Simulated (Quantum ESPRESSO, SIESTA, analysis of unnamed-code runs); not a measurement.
# V_Si in SiC (F-43m): how far do the levels depend on the basis and the program? (SIESTA and Quantum ESPRESSO), part 2 of 4

We place the charge-transition levels of V_Si in SiC (F-43m) with atom-centred orbitals, then repeat the energies at other levels of method to see what holds. Model: a cell of 54 host atoms with 1 Si taken out.

SIESTA and Quantum ESPRESSO ; SIESTA numerical-orbital DFT, PBEsol, DZP basis, PseudoDojo 0.4.1 potentials converted to PSML; charged supercells in a uniform background, point-charge correction with alignment at far sites.

So far. Step 2 (Band edges): The gap at this level is 1.23 eV.

## 3. Relaxing each charge state

Level of this step: SIESTA numerical-orbital DFT, PBEsol, DZP basis, PseudoDojo 0.4.1 potentials converted to PSML; relaxation of all atoms of a defect supercell at fixed charge in a uniform background (SIESTA).

Each state starts from the atoms near the defect displaced at random, so that no symmetry of the ideal site is imposed. An odd electron count needs spin polarisation, and the total moment is held fixed to keep the state apart from its neighbours in spin. Basis functions without a nucleus stand at the vacant site, for electrons that may collect there. Charge −2 is shown in full.

Input file defect.fdf:

```
SystemName                      Si26C27
SystemLabel                     defect
NumberOfSpecies                 3
NumberOfAtoms                   54
%block ChemicalSpeciesLabel
  1   14 Si
  2    6 C
  3  -14 Si_ghost
%endblock ChemicalSpeciesLabel
LatticeConstant                 1.0 Ang
%block LatticeVectors
     0.000003000     6.564408000     6.564408000
     6.564408000     0.000003000     6.564408000
     6.564408000     6.564408000     0.000003000
%endblock LatticeVectors
AtomicCoordinatesFormat         Fractional
%block AtomicCoordinatesAndAtomicSpecies
    -0.005075648    -0.002195097     0.002940141  1
     0.083332324     0.083332324     0.083332324  2
     0.002271369     0.004096893     0.327338656  1
     0.088631610     0.083568296     0.411200015  2
     0.006592443    -0.002368258     0.664703974  1
     0.083723224     0.077303798     0.754495430  2
    -0.005775659     0.334645802    -0.000311491  1
     0.080143637     0.415569257     0.089802996  2
     0.000001066     0.333334400     0.333334400  1
     0.083332324     0.416665657     0.416665657  2
     0.000001066     0.333334400     0.666667733  1
     0.084791210     0.419232123     0.743447628  2
     0.000982837     0.666332466    -0.005648107  1
     0.082209901     0.744738058     0.084437704  2
     0.000001066     0.666667733     0.333334400  1
     0.077326020     0.749724668     0.418771060  2
     0.001144210     0.660618515     0.671130944  1
     0.085351941     0.746109889     0.755238656  2
     0.333334400     0.000001066     0.000001066  1
     0.416665657     0.083332324     0.083332324  2
     0.327164227    -0.000093429     0.336862458  1
     0.414085966     0.082588665     0.413568869  2
     0.336780237    -0.006196836     0.666639938  1
     0.416665657     0.083332324     0.749998991  2
     0.334712062     0.330433103    -0.004061012  1
     0.418441241     0.420495745     0.084028209  2
     0.333334400     0.333334400     0.333334400  1
     0.417224474     0.419292700     0.419854341  2
     0.337617614     0.330370564     0.662134057  1
     0.416912097     0.415167440     0.745384303  2
     0.336295517     0.660170891     0.002396764  1
     0.416665657     0.749998991     0.083332324  2
     0.329071192     0.672822410     0.332095081  1
     0.413639705     0.756090692     0.417010489  2
     0.410371689     0.752553030     0.750306028  2
     0.666667733     0.000001066     0.000001066  1
     0.749998991     0.083332324     0.083332324  2
     0.672011913     0.000788710     0.328028407  1
     0.749998991     0.083332324     0.416665657  2
     0.666667733     0.000001066     0.666667733  1
     0.749998991     0.083332324     0.749998991  2
     0.661066929     0.333430474     0.000356883  1
     0.749998991     0.416665657     0.083332324  2
     0.671707665     0.334568086     0.327808641  1
     0.752531168     0.410282435     0.417279033  2
     0.667721289     0.338366978     0.661069391  1
     0.748275834     0.423124468     0.746602211  2
     0.666667733     0.666667733     0.000001066  1
     0.749998991     0.749998991     0.083332324  2
     0.664622143     0.672925329     0.332931882  1
     0.745959144     0.747514224     0.422595967  2
     0.662082801     0.669199011     0.663921072  1
     0.749998991     0.749998991     0.749998991  2
     0.333334400     0.666667733     0.666667733  3
%endblock AtomicCoordinatesAndAtomicSpecies
%block kgrid.MonkhorstPack
    2   0   0  0.50
    0   2   0  0.50
    0   0   2  0.50
%endblock kgrid.MonkhorstPack
XC.Functional                   GGA
XC.Authors                      PBEsol
PAO.BasisSize                   DZP
PAO.EnergyShift                 0.005 Ry
Mesh.Cutoff                     300 Ry
NetCharge                       -2.0
Spin                            polarized
%block DM.InitSpin
     5   0.400
    18   0.400
    30   0.400
    34   0.400
    35   0.400
%endblock DM.InitSpin
Spin.Fix                        true
Spin.Total                      2.0
OccupationFunction              FD
ElectronicTemperature           0.01 eV
MaxSCFIterations                150
SCF.MustConverge                true
SCF.Mixer.Method                Pulay
SCF.Mixer.Weight                0.1
SCF.Mixer.History               10
SCF.DM.Tolerance                3.0e-4
SCF.H.Tolerance                 3.0e-3 eV
WriteForces                     true
Charge.Mulliken                 end
SaveRho                         true
SaveElectrostaticPotential      true
Charge.Hirshfeld                end
Charge.Voronoi                  end
MD.TypeOfRun                    Broyden
MD.Steps                        90
MD.MaxForceTol                  0.04 eV/Ang
MD.MaxDispl                     0.15 Ang
WriteCoorStep                   true
AtomCoorFormatOut               Fractional
%block Geometry.Constraints
  atom [54]
%endblock Geometry.Constraints
```

Launch:

```console
$ OMP_NUM_THREADS=1 siesta defect.fdf > defect.out
```

The log of the run:

```text
Version         : 5.4.2

                           ***********************
                           *  WELCOME TO SIESTA  *
                           ***********************

[...]
reinit: Reading from file defect.fdf

reinit: -----------------------------------------------------------------------
reinit: System Name: Si26C27
reinit: -----------------------------------------------------------------------
reinit: System Label: defect
reinit: -----------------------------------------------------------------------

[...]
initatom: Reading input for the pseudopotentials and atomic orbitals ----------
Species number:   1 Atomic number:   14 Label: Si
Species number:   2 Atomic number:    6 Label: C
Species number:   3 Atomic number:  -14 Label: Si_ghost (floating PAOs)

[... pseudopotential checks and orbital generation ...]

prinput: Basis input

PAO.BasisType split

%block ChemicalSpeciesLabel
    1   14 Si                      # Species index, atomic number, species label
    2    6 C                       # Species index, atomic number, species label
    3  -14 Si_ghost                # Species index, atomic number, species label
%endblock ChemicalSpeciesLabel

%block PAO.Basis                 # Define Basis set
# WARNING: This information might be incomplete!
Si                    2                    # Species label, number of l-shells
 n=3   0   2                         # n, l, Nzeta
   5.819      3.988
   1.000      1.000
 n=3   1   2 P   1                   # n, l, Nzeta, Polarization, NzetaPol
   7.489      5.207
   1.000      1.000
C                     2                    # Species label, number of l-shells
 n=2   0   2                         # n, l, Nzeta
   4.859      3.157
   1.000      1.000
 n=2   1   2 P   1                   # n, l, Nzeta, Polarization, NzetaPol
   5.984      3.889
   1.000      1.000
Si_ghost              2                    # Species label, number of l-shells
 n=3   0   2                         # n, l, Nzeta
   5.819      3.988
   1.000      1.000
 n=3   1   2 P   1                   # n, l, Nzeta, Polarization, NzetaPol
[...]
%endblock PAO.Basis

prinput: ----------------------------------------------------------------------

coor:   Atomic-coordinates input format  =     Fractional

[...]
siesta: System type = bulk

initatomlists: Number of atoms, orbitals, and projectors:     54   702   684

[... echo of the settings ...]

siesta: k-grid: Number of k-points = 4
siesta: k-points from Monkhorst-Pack grid
siesta: k-cutoff (effective) =     9.283 Ang
siesta: k-point supercell and displacements
siesta: k-grid:     2     0     0      0.500
siesta: k-grid:     0     2     0      0.500
siesta: k-grid:     0     0     2      0.500

diag: Algorithm                                     = D&C
diag: Absolute tolerance                            =  0.100E-15
diag: Orthogonalization factor                      =  0.100E-05

superc: Internal auxiliary supercell:     3 x     3 x     3  =      27
superc: Number of atoms, orbitals, and projectors:   1458  18954  18468

siesta: Constraint (1): pos
  [ 54 ]

                     ====================================
                        Begin Broyden opt. move =      0
                     ====================================

[...]
superc: Internal auxiliary supercell:     3 x     3 x     3  =      27
superc: Number of atoms, orbitals, and projectors:   1458  18954  18468

outcell: Unit cell vectors (Ang):
        0.000003    6.564408    6.564408
        6.564408    0.000003    6.564408
        6.564408    6.564408    0.000003

outcell: Cell vector modules (Ang)   :    9.283475    9.283475    9.283475
outcell: Cell angles (23,13,12) (deg):     60.0000     60.0000     60.0000
outcell: Cell volume (Ang**3)        :    565.7394
[...]
Initializing Density Matrix...

[...]
DM filled with atomic data (user-defined):
Note: For starting DM, Qtot, Tr[D*S] =        214.00000000        212.00000000

InitMesh: MESH = 80 x 80 x 80 = 512000
InitMesh: Mesh cutoff (required, used) =   300.000   307.859 Ry

[...]
iscf     Eharris(eV)        E_KS(eV)     FreeEng(eV)     dDmax     Ef_up Ef_dn(eV) dHmax(eV)
   scf:    1    -7108.256361    -7368.780693    -7368.780710  0.910869 -6.959030 -7.151889  8.639491
[...]
scf:    2    -6846.891132    -7234.277180    -7234.286790  0.285331 -3.842971 -4.150730 31.034003
[...]
scf:    3    -7404.725817    -7406.312882    -7406.312893  0.213702 -5.783245 -5.918848  3.142684
[...]
scf:    4    -7416.035854    -7413.301262    -7413.301272  0.048246 -5.157587 -5.200210  0.848155
[...]
scf:    5    -7413.453235    -7413.419112    -7413.419117  0.006098 -5.179780 -5.225170  0.243928
[...]
scf:    6    -7413.431810    -7413.429084    -7413.429092  0.001337 -5.181141 -5.197344  0.177149
[...]
scf:    7    -7413.466280    -7413.450626    -7413.450634  0.003436 -5.198047 -5.178203  0.107027
[...]
scf:    8    -7413.459853    -7413.455520    -7413.455531  0.001501 -5.202599 -5.160779  0.050201
[...]
scf:    9    -7413.458853    -7413.457255    -7413.457271  0.001185 -5.211394 -5.145390  0.024512
[...]
scf:   10    -7413.457549    -7413.457416    -7413.457433  0.000344 -5.215004 -5.143149  0.019372
[...]
Number of DMs in history: 1
 DM extrapolation coefficients:
1   1.00000
New DM after history re-use:

[...]
iscf     Eharris(eV)        E_KS(eV)     FreeEng(eV)     dDmax     Ef_up Ef_dn(eV) dHmax(eV)
   scf:    1    -7414.925191    -7415.058863    -7415.058865  0.010695 -5.444541 -5.367927  0.112361
[...]
scf:    2    -7415.009014    -7415.044377    -7415.044379  0.001807 -5.384750 -5.313720  0.394046
[...]
scf:    3    -7415.064076    -7415.060375    -7415.060377  0.001379 -5.430705 -5.355121  0.005000
[...]
scf:    4    -7415.060401    -7415.060390    -7415.060392  0.000037 -5.430234 -5.354753  0.002073
     spin moment: {S} , |S| = {        0.0        0.0    2.00000 }     2.00000

SCF Convergence by DM+H criterion
[...]
SCF cycle converged after 4 iterations

[...]
siesta: E_KS(eV) =            -7415.0604

siesta: Atomic forces (eV/Ang):
     1    0.012003   -0.002043    0.010495
     2    0.014995   -0.004149    0.009891
     3   -0.011433   -0.007322    0.000355
     4   -0.000071   -0.008730   -0.013492
     5    0.021068   -0.014207    0.004756
     6    0.002973   -0.003722    0.008211
     7    0.021561    0.003857    0.004499
     8    0.011125    0.002398    0.009564
     9    0.004444   -0.005711   -0.002437
    10   -0.000930   -0.005961    0.006889
[...]
50   -0.016875    0.010922   -0.006146
    51   -0.019393    0.000303    0.003203
    52   -0.009268    0.002602    0.010157
    53   -0.007181    0.000483   -0.001913
    54   -0.000762   -0.000495   -0.000276
   Tot    0.002838    0.000218    0.000275
   Max    0.031324
   Res    0.010509    sqrt( Sum f_i^2 / 3N )
   Max    0.031324    constrained

Stress tensor Voigt[x,y,z,yz,xz,xy] (kbar):       15.21       15.14       15.05        0.44        0.26        0.24
[...]
outcoor: Relaxed atomic coordinates (fractional):
    0.00036602   -0.00130516   -0.00088571   1       1  Si
    0.08323954    0.08288880    0.08282873   2       2  C
    0.00052083   -0.00065552    0.33358995   1       3  Si
    0.08338027    0.08368392    0.41616982   2       4  C
    0.00339770   -0.00536138    0.66697633   1       5  Si
    0.08325815    0.08304283    0.74950459   2       6  C
    0.00055797    0.33359374   -0.00135209   1       7  Si
    0.08321644    0.41616479    0.08322153   2       8  C
   -0.00024859    0.33306460    0.33263677   1       9  Si
    0.08302696    0.41648749    0.41653016   2      10  C
   -0.00043744    0.33254489    0.66705341   1      11  Si
    0.08339107    0.41621895    0.74904907   2      12  C
    0.00254130    0.66688458   -0.00451265   1      13  Si
    0.08248630    0.74910355    0.08414819   2      14  C
   -0.00108556    0.66706549    0.33357498   1      15  Si
    0.08279225    0.74966860    0.41665472   2      16  C
    0.00233429    0.66706394    0.66737532   1      17  Si
    0.06960055    0.75369313    0.75450254   2      18  C
    0.33469111   -0.00064868   -0.00134383   1      19  Si
    0.41558887    0.08434841    0.08345106   2      20  C
[...]
0.66584122    0.33465017    0.33306746   1      44  Si
    0.75034422    0.41713481    0.41582846   2      45  C
    0.66247851    0.33604970    0.66657016   1      46  Si
    0.75011069    0.41661510    0.74918165   2      47  C
    0.66542337    0.66836141   -0.00092445   1      48  Si
    0.75058601    0.74897975    0.08397617   2      49  C
    0.66156593    0.66796903    0.33592175   1      50  Si
    0.74951520    0.75000828    0.41679434   2      51  C
    0.66128033    0.66758553    0.66770001   1      52  Si
    0.75068099    0.74895434    0.74856089   2      53  C
    0.33333440    0.66666773    0.66666773   3      54  Si_ghost

[...]
siesta: Final energy (eV):
siesta:  Band Struct. =   -2688.782144
siesta:       Kinetic =    4217.395278
siesta:       Hartree =     891.239007
[...]
siesta:         Exch. =   -2420.799714
siesta:         Corr. =    -301.267066
[...]
siesta:   Exch.-corr. =   -2722.066780
siesta:  Ion-electron =   -5731.440022
siesta:       Ion-ion =   -4070.187872
[...]
siesta:         Total =   -7415.060390
siesta:      Fermi_up =      -5.430234
siesta:      Fermi_dn =      -5.354753

siesta: Stress tensor (static) (eV/Ang**3):
siesta:     0.009491    0.000151    0.000164
siesta:     0.000151    0.009447    0.000274
siesta:     0.000165    0.000274    0.009394

siesta: Cell volume =        565.739362 Ang**3

siesta: Pressure (static):
siesta:                Solid            Molecule  Units
siesta:          -0.00010286         -0.00010172  Ry/Bohr**3
siesta:          -0.00944392         -0.00933910  eV/Ang**3
siesta:         -15.13082053        -14.96288825  kBar

[...]
mulliken: Qtot =      108.000

[...]
mulliken: Qtot =      106.000

Mulliken Atomic Populations:
Atom #   charge [q] valence [e]      Sz [e]  Species
     1    -0.158202    4.158202    0.000282  Si
     2     0.087999    3.912001    0.001143  C
     3    -0.156531    4.156531    0.000500  Si
     4     0.086313    3.913687    0.000842  C
     5    -0.190977    4.190977    0.015369  Si
     6     0.086082    3.913918    0.001581  C
     7    -0.156875    4.156875    0.000485  Si
     8     0.086315    3.913685    0.000842  C
     9    -0.166494    4.166494   -0.002629  Si
    10     0.085490    3.914510    0.000798  C
    11    -0.167994    4.167994   -0.002184  Si
    12     0.086097    3.913903    0.001607  C
    13    -0.190504    4.190504    0.015497  Si
    14     0.085851    3.914149    0.001616  C
    15    -0.167744    4.167744   -0.002171  Si
    16     0.086124    3.913876    0.001600  C
    17    -0.188531    4.188531    0.017318  Si
    18     0.081872    3.918128    0.385466  C
    19    -0.146508    4.146508   -0.002927  Si
    20     0.092720    3.907280    0.051564  C
[...]
44    -0.157010    4.157010    0.000503  Si
    45     0.086214    3.913786    0.000863  C
    46    -0.190688    4.190688    0.015624  Si
    47     0.086078    3.913922    0.001625  C
    48    -0.146684    4.146684   -0.002871  Si
    49     0.092399    3.907601    0.051358  C
    50    -0.190491    4.190491    0.015538  Si
    51     0.086181    3.913819    0.001635  C
    52    -0.189654    4.189654    0.017120  Si
    53     0.092857    3.907143    0.046157  C
    54     4.127424   -0.127424   -0.008096  Si_ghost
 Total     2.000000                2.000000

[...]
Job completed
```

The steps and moves of this run count from the displaced start.

Relaxation path:

```tsv
step	energy less that of the first step (eV)	largest force (eV/Å)
0	0.0000	2.7104
1	-1.2935	0.9767
2	-1.4768	0.6263
3	-1.5494	0.4392
4	-1.5821	0.2720
5	-1.5982	0.1192
6	-1.6028	0.0346
```

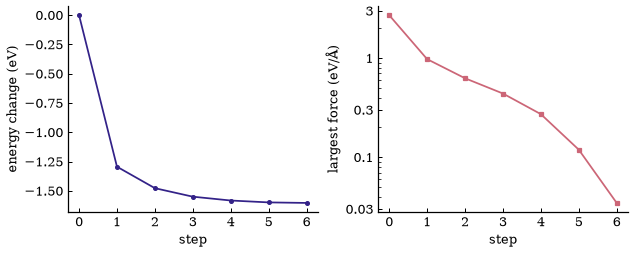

Energy and largest force along the relaxation.

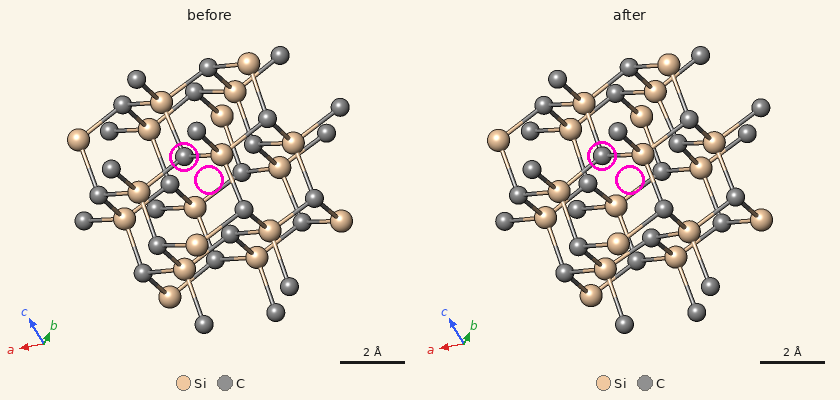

Before and after: the atoms that start within 5 Å of the centre. C35, which moves most, is ringed if it is among them. A ring with no atom in it marks the empty centre.

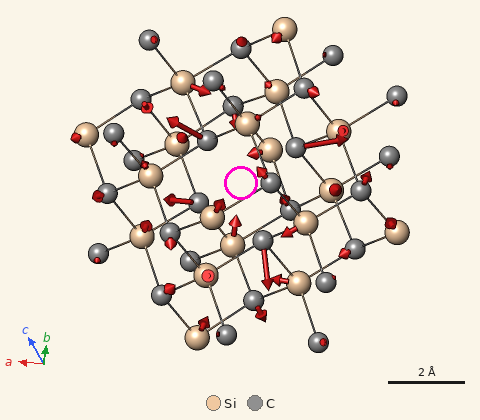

Displacements in the relaxation near the centre, exaggerated; the longest in the cell stands for 0.14 Å. A ring marks the centre wherever it is empty.

The atoms that moved most (Å):

```tsv
atom	dx	dy	dz	length
C35	0.044	0.100	0.080	0.135
C18	0.045	-0.108	-0.054	0.129
C34	-0.101	-0.049	0.040	0.120
C30	-0.030	0.086	-0.055	0.107
Si31	0.002	-0.064	0.028	0.070
Si29	0.065	0.008	0.013	0.067
Si38	0.029	-0.005	-0.049	0.058
C26	-0.031	-0.021	-0.042	0.057
```

Neighbours of the ideal centre at the end:

```tsv
atom	distance (Å)
C35	1.998
C18	1.999
C34	2.002
C30	2.006
Si52	3.054
Si5	3.054
Si23	3.054
Si31	3.057
Si25	3.057
Si50	3.059
Si13	3.062
Si46	3.062
Si33	3.065
Si21	3.067
Si17	3.068
Si29	3.068
```

Energies on the run's own zero. States near gap, by row:

```tsv
spin	k	band	energy (eV)	filled by count
up	0	104	-7.049	1
up	0	105	-7.047	1
up	0	106	-6.064	1
up	0	107	-5.716	1
up	0	108	-5.715	1
up	0	109	-4.355	0
up	0	110	-4.351	0
up	0	111	-4.338	0
up	0	112	-3.635	0
up	1	104	-7.365	1
up	1	105	-7.127	1
up	1	106	-6.619	1
up	1	107	-5.849	1
up	1	108	-5.795	1
up	1	109	-4.932	0
up	1	110	-3.76	0
up	1	111	-3.745	0
up	1	112	-3.173	0
down	0	102	-7.398	1
down	0	103	-7.397	1
down	0	104	-7	1
down	0	105	-6.998	1
down	0	106	-5.458	1
down	0	107	-5.038	0
down	0	108	-5.035	0
down	0	109	-4.338	0
down	0	110	-4.333	0
down	1	102	-7.473	1
down	1	103	-7.323	1
down	1	104	-7.07	1
down	1	105	-6.974	1
down	1	106	-5.999	1
down	1	107	-5.24	0
down	1	108	-5.127	0
down	1	109	-4.897	0
down	1	110	-3.728	0
```

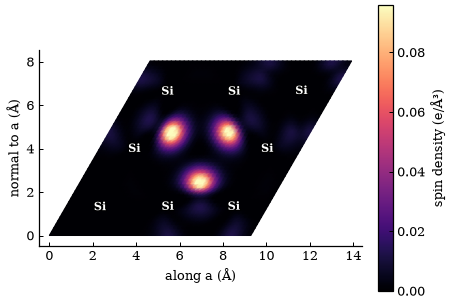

Spin density in the ac plane at fractional y = 0.667, through the centre, with atoms of Si within 0.45 Å of it.

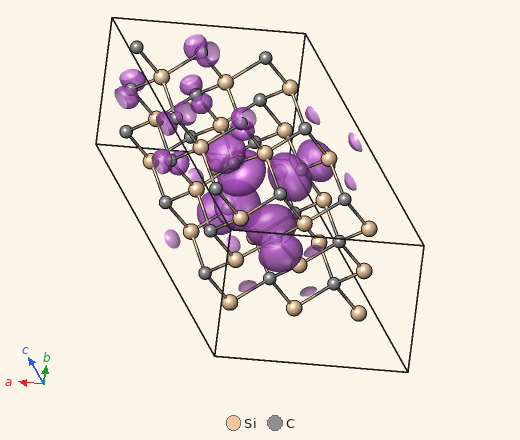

Surface of spin density = 0.018 e/Å³, which holds about 70 % of the integral of its size.

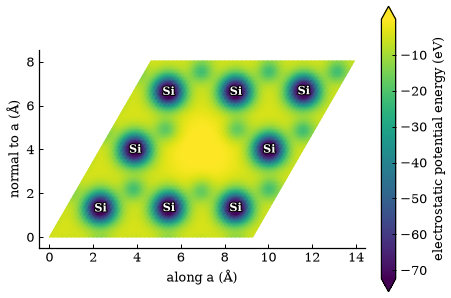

Electrostatic potential energy in the ac plane at fractional y = 0.667, through the centre, with atoms of Si within 0.45 Å of it. With pseudopotentials it is smooth inside the atoms' cores, unlike the true potential.

The states that were run, at 2×2×2 shifted by half a step, on 1 MPI rank of Arm Neoverse V2, shared host:

```tsv
charge	moment (μB)	outcome	structures computed	largest displacement of a host atom from its site (Å)	lowest empty less highest filled level (eV)
−2	0	converged	7	0.12	-0.08
−2	2	converged	7	0.11	0.22
−1	3	converged	7	0.13	0.08
0	0	converged	7	0.17	0.21
−1	1	not converged	-	-	-
0	2	converged	7	0.17	-0.36
+2	0	converged	10	0.27	0.23
+1	1	converged	8	0.21	-0.18
0	4	converged	14	0.17	-0.73
```

At charge −2 (moment 0 μB), 0 (moment 2 μB), +1 and 0 (moment 4 μB) filled and empty levels, counted over both spins and all k-points, touch or overlap: the last carrier shares a level or a band, or the held moment keeps an electron of one spin above an empty level of the other.

Against the host's sites the lattice moves most at charge +2 (0.27 Å); the smallest move among the states is 0.11 Å.

(Part 2 of 4 ends here.)

[Logs are printed without paths, hosts, clocks, repeated set-up lines and the standing remarks that a program may print on its own settings, such as how far it seeks lower states.]

[Hosts, paths, dates, database ids (printed as entryN), source tags and the programs' standing remarks are cut or masked in the printed files.]

[For some hosts the program warned that the k-mesh of the response run may be too coarse for force constants and the static dielectric constant; such warnings are not shown here.]

[Charge tables in the logs are Mulliken or Hirshfeld populations, whose sizes and signs can differ; where basis functions stand at a vacancy, SIESTA counts their charge against the missing atom's valence.]

[In relaxation paths of CP2K, step 0 can be the structure after the first move, since the trajectory file begins there, and the last row can be the final structure solved once more.]

[This study's Quantum ESPRESSO runs used version 7.5.]
